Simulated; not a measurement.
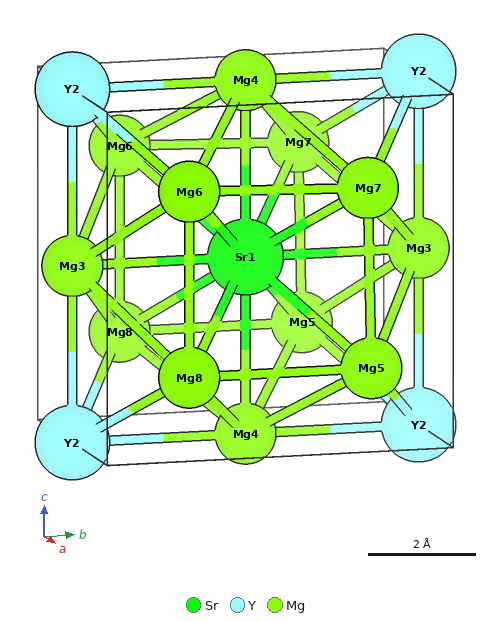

The input geometry (ball-and-stick view of the cell of the calculation, set on other vectors, seen slightly off an axis; atoms are numbered from 1 in the order of the input).

# Single-point calculation of SrYMg$_{6}$

SrYMg$_{6}$ (P1, 8 atoms in the cell), computed with DFT PBE, scalar-relativistic, plane waves, PAW, no spin polarisation.

The structure derives from a Materials Project entry. Figures and captions count atoms from 1; the log counts them from 0 in places.

### Output
```
Engine: dft, aarch64-unknown-linux-gnu
Pseudopotentials: kind: paw
Pseudopotential: Sr, paw, valence charge 10, recommended cutoff 420 eV (normal), Sr.paw
Pseudopotential: Y, paw, valence charge 11, recommended cutoff 420 eV (normal), Y.paw
Pseudopotential: Mg, paw, valence charge 10, recommended cutoff 420 eV (normal), Mg.paw
Functional definition: PBE
  parameter kappa = 0.804
  parameter beta = 0.06672455060314922
  exchange = pbe_x(kappa = kappa, mu = beta*pi^2/3)
  correlation = pbe_c(beta = beta)
Crystal: 8 atoms, lattice volume = 221.059 Å³
Basis set: ecut = 420 eV, 4289 PW (Γ), exchange–correlation on 96×96×72 points (8 copies of the dense FFT grid, shifted against one another)
Bands: 49, of which v1, the nominal top of the filled ones, is band 41 counted from 1 (40 counted from 0)
Symmetry: 1 space group operations
Space group: P1 (ITA 1), of the structure as read, at distance tolerance 6.0e-5 Å
k-points: 148 of 288 (time reversal used)
Non-local potential: Sr, projectors of the file, l = 0: 3, l = 1: 2, l = 2: 2
Non-local potential: Y, projectors of the file, l = 0: 3, l = 1: 2, l = 2: 2, l = 3: 1
Non-local potential: Mg, projectors of the file, l = 0: 3, l = 1: 2, l = 2: 1
PAW form: soft (Blöchl's): semilocal exchange-correlation on the pseudo side does not see the compensation charge
PAW one-centre angular grid: Sr, 110 points (default); XC on 64 Gauss nodes
PAW one-centre angular grid: Y, 590 points (default); XC on 64 Gauss nodes
PAW one-centre angular grid: Mg, 110 points (default); XC on 64 Gauss nodes
Initial density: superposition of atomic densities (neutral atoms: chi_scale 0, normalization atom), corrected by the library's trained network
Initial wavefunctions: pseudopotential atomic-orbital guess
Functional: x = pbe(κ = 0.804, μ = 0.2195149727645171), c = pbe(β = 0.06672455060314922)
SCF iter   1: F=—  HF=-18935.829957 eV  |F-HF|=—  |Δ(HF+E_count)|=         —  Δρ=1.96e-3  dr2=2.61e-2  ethr=1.77e-3  ⟨swp⟩=9.1  Hψ=35330  notcnv=0  defer=12
preconditioner: auto → Kerker (q_TF=auto, 2.308 Å⁻¹)  [metal: Δε(μ)=0.005 eV  Ē_g=3.730 eV  σ=0.050 eV  W_gap=0.05  n_scr=46 (ndim 8)  ℏωp=10.3 eV  f_vac=0.000  D(μ)=4.35/eV (n_scr^D=30)]
SCF iter   2: F=—  HF=-18935.828562 eV  |F-HF|=—  |Δ(HF+E_count)|=   1.39e-3  Δρ=1.23e-3  dr2=1.02e-2  ethr=3.22e-5  ⟨swp⟩=2.0  Hψ=9430  notcnv=0  defer=39
SCF iter   3: F=—  HF=-18935.826966 eV  |F-HF|=—  |Δ(HF+E_count)|=   1.60e-3  Δρ=3.59e-4  dr2=1.57e-3  ethr=1.26e-5  ⟨swp⟩=2.0  Hψ=8174  notcnv=0  defer=39
SCF iter   4: F=—  HF=-18935.826794 eV  |F-HF|=—  |Δ(HF+E_count)|=   1.72e-4  Δρ=2.15e-4  dr2=5.17e-4  ethr=1.93e-6  ⟨swp⟩=1.9  Hψ=7173  notcnv=0  defer=39
SCF iter   5: F=—  HF=-18935.826696 eV  |F-HF|=—  |Δ(HF+E_count)|=   9.76e-5  Δρ=4.82e-5  dr2=1.74e-5  ethr=6.38e-7  ⟨swp⟩=2.0  Hψ=8116  notcnv=0  defer=39
SCF iter   6: F=—  HF=-18935.826664 eV  |F-HF|=—  |Δ(HF+E_count)|=   3.17e-5  Δρ=1.37e-5  dr2=6.90e-7  ethr=2.14e-8  ⟨swp⟩=2.0  Hψ=9275  notcnv=0  defer=181
SCF iter   7: F=—  HF=-18935.826664 eV  |F-HF|=—  |Δ(HF+E_count)|=   2.37e-9  Δρ=5.11e-6  dr2=1.12e-7  ethr=1.23e-10  ⟨swp⟩=11.6  Hψ=33101  notcnv=0
SCF iter   8: F=-18935.826664 eV  HF=-18935.826664 eV  |F-HF|=1.82e-8  |Δ(HF+E_count)|=   1.91e-8  Δρ=1.45e-6  dr2=2.36e-8  ethr=1.23e-10  ⟨swp⟩=4.0  Hψ=22140  notcnv=0
SCF 1 converged in 8 iterations: F = -18935.826664 eV  dr2 = 2.36e-8
  greatest PAW one-centre occupation: 1.000 electrons in one spin orbital (limit 2), on the Mg atom at site 7 (counted from 0), in its partial waves of l = 0
SCF converged after 8 iterations
Free energy (F): -18935.826664 eV
Harris-Foulkes:  -18935.826664 eV  (|F-HF|=1.82e-8)
Internal energy: -18935.820865 eV  (E = F + TS)
E sigma→0 (E₀):  -18935.823764 eV
Entropy (-TS):   -0.005800 eV (-0.725 meV/atom)
Fermi energy:    5.914286 eV
--- Per-component energies (eV) ---
  E_band       = -2394.608923
  E_kinetic    = 996.499181
  E_local      = -11304.324363  (includes V_loc(G=0)·N_el)
  E_nonlocal   = 827.242439
  E_hartree    = 3964.607436
  E_xc         = -514.798936
  E_vxc        = -577.946309  (∫ρ·V_xc dr)
  E_paw        = -7275.986148  (= ΣΔE_a)
  E_vpaw       = -265.297225  (= ΣTr[D̂ρ^β])
  E_aug_tail   = -0.000015  (compensation charges beyond the density's cutoff)
  E_ewald      = -5629.060458
  E_smearing   = -0.005800  (= −TS)
  E_closure    = -0.000000  (closes the sum)
  Σ components = -18935.826664   (vs F -18935.826664, Δ=0.00e0)
--- Forces (eV/Å), atoms counted from 1 ---
  atom   1  Sr    -0.08974056    -0.09239500    -0.08559366
  atom   2  Y     -0.06276653    -0.08653395    -0.05905714
  atom   3  Mg     0.00488513    -0.02158797    -0.02157173
  atom   4  Mg    -0.00371117    -0.01059431    -0.01338093
  atom   5  Mg    -0.02269712    -0.06157200    -0.00732869
  atom   6  Mg    -0.01078624    -0.01104931    -0.00668246
  atom   7  Mg     0.17593988     0.27103692     0.18905000
  atom   8  Mg     0.00887660     0.01269610     0.00456535
  max |Σ_I F_I| component: 7.29e-7 eV/Å
--- Stress (GPa, compression-positive) ---
        0.219322       0.002009       0.018735
        0.002009       0.125221       0.027077
        0.018735       0.027077      -0.139585
  P = ⅓ Tr σ = 0.0683 GPa (0.683 kbar)
--- Band table (eV; the first three rows and the last of 148) ---
  k-point 0: bands = ["-69.8769", "-69.8682", "-69.8554", "-69.8548", "-69.8541", "-69.8512", "-36.9549", "-36.6461", "-36.6379", "-36.6331", "-36.6316", "-36.6290", "-36.6251", "-36.6190", "-36.6157", "-36.6131", "-36.6110", "-36.6087", "-36.6060", "-36.6045", "-36.6042", "-36.6031", "-36.6016", "-36.5987", "-36.5859", "-29.5002", "-16.9579", "-16.9409", "-16.9400", "-11.5939", "-11.5881", "-11.5543", "0.1367", "2.7504", "3.5764", "3.5901", "3.9093", "5.2206", "5.2769", "6.3244", "6.5198", "6.5250", "6.6365", "6.6654", "7.9914", "8.2311", "8.4367", "8.4771", "8.6977"]
  k-point 1: bands = ["-69.8769", "-69.8682", "-69.8553", "-69.8549", "-69.8541", "-69.8512", "-36.9549", "-36.6460", "-36.6379", "-36.6331", "-36.6317", "-36.6289", "-36.6252", "-36.6191", "-36.6157", "-36.6128", "-36.6109", "-36.6087", "-36.6060", "-36.6045", "-36.6043", "-36.6031", "-36.6017", "-36.5985", "-36.5859", "-29.5001", "-16.9600", "-16.9407", "-16.9398", "-11.5933", "-11.5875", "-11.5599", "0.2481", "2.8436", "3.6186", "3.6312", "4.0355", "4.6994", "5.3493", "6.3666", "6.3845", "6.5264", "6.5579", "6.5766", "7.3038", "8.2815", "8.3517", "8.3789", "8.5458"]
  k-point 2: bands = ["-69.8769", "-69.8682", "-69.8553", "-69.8549", "-69.8541", "-69.8512", "-36.9548", "-36.6460", "-36.6381", "-36.6333", "-36.6318", "-36.6284", "-36.6257", "-36.6191", "-36.6157", "-36.6123", "-36.6107", "-36.6087", "-36.6059", "-36.6049", "-36.6045", "-36.6031", "-36.6020", "-36.5981", "-36.5858", "-29.4998", "-16.9649", "-16.9402", "-16.9393", "-11.5921", "-11.5859", "-11.5733", "0.5772", "3.1202", "3.6693", "3.7417", "3.7487", "4.4743", "5.5478", "5.9796", "5.9921", "6.1833", "6.3972", "6.4113", "7.0234", "8.3158", "8.3339", "8.3516", "8.4772"]
  k-point 147: bands = ["-69.8769", "-69.8682", "-69.8552", "-69.8549", "-69.8542", "-69.8512", "-36.9552", "-36.6460", "-36.6375", "-36.6334", "-36.6313", "-36.6275", "-36.6263", "-36.6175", "-36.6156", "-36.6118", "-36.6107", "-36.6090", "-36.6071", "-36.6055", "-36.6046", "-36.6044", "-36.6022", "-36.5979", "-36.5855", "-29.4992", "-16.9719", "-16.9399", "-16.9391", "-11.5955", "-11.5884", "-11.5854", "2.6755", "2.7355", "3.2406", "3.5425", "3.5701", "3.7125", "3.8142", "4.1476", "6.5072", "6.8344", "6.8692", "7.2948", "8.1711", "8.4468", "8.6534", "8.7297", "8.7960"]
--- Bader charges: 8 sites ---
  site symbol  charge [e]  shift [e]
     0     Sr      1.0115     0.0000
     1      Y      0.7879     0.0000
     2     Mg     -0.3022     0.0000
     3     Mg     -0.3118     0.0000
     4     Mg     -0.2938     0.0000
     5     Mg     -0.3019     0.0000
     6     Mg     -0.2814     0.0000
     7     Mg     -0.3083     0.0000
  estimated error of the sums over rays = 8.2e-4 e
```

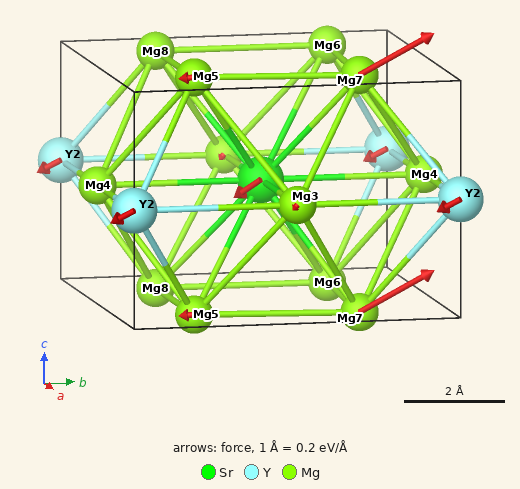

Forces on the atoms as red arrows (ball-and-stick view of the cell of the calculation, seen slightly off an axis; atoms are numbered from 1 in the order of the input); the smallest are left out. The largest act on Mg7 (0.37 eV/Å); Sr1 (0.15 eV/Å); Y2 (0.12 eV/Å). The geometry is not a stationary point of this energy.

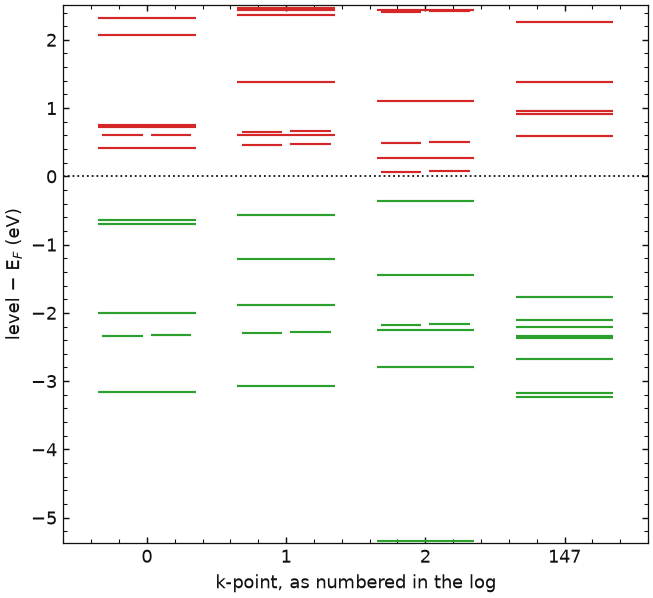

Kohn–Sham levels near the Fermi level (dotted) at the few k-points that the log prints; levels within 0.02 eV of each other stand side by side. The system is metallic on the full mesh.

This output came from the following input.

### Input
```yaml
crystal:
  lattice:
    - [6.752706, 0.0, 0.0]
    - [0.0, 6.752706, 0.0]
    - [0.0, 0.0, 4.847896]
  atoms:
    - { symbol: Sr, position: [0.5, 0.5, 0.5] }
    - { symbol: "Y", position: [0.0, 0.0, 0.5] }
    - { symbol: Mg, position: [0.0, 0.5, 0.5] }
    - { symbol: Mg, position: [0.5, 0.0, 0.5] }
    - { symbol: Mg, position: [0.763129, 0.236871, 0.0] }
    - { symbol: Mg, position: [0.236871, 0.763129, 0.0] }
    - { symbol: Mg, position: [0.7559221994, 0.7452994085, -0.0154857516] }
    - { symbol: Mg, position: [0.236871, 0.236871, 0.0] }
basis:
  ecutwfc: 420
  fft_grid_basis: typed
kpoints:
  mp_grid: { grid: [6, 6, 8] }
hamiltonian:
  xc: pbe
  pseudopotentials: { kind: paw }
scf:
  occupations: { method: gaussian, width: 0.05 }
output:
  forces: true
  stress: true
  eigenvalues: true
  bader: true
  write_density: true
  volumetric_format: npy
```

Launched with:
```bash
dft run input.yaml --threads 2 --pin off --max-ram 4096MiB --backend cpu --events-out ev --progress --plain --runs-dir out
```

### Summary

- outcome: converged
- space group (tolerance 0.01 Å): P1 (1)
- electrons treated: 81
- free energy: −18935.8267 eV
- Fermi energy: 5.914 eV
- gap on the k-point mesh: none (metallic)
- pressure: 0.07 GPa
- largest force (length of the vector): 0.374 eV/Å
- hardware: 2 threads of Arm Neoverse N1, 98 GiB of memory available, shared host
- wall time: 2.7 min (CPU time 5.3 min)
- peak memory: 1.2 GiB
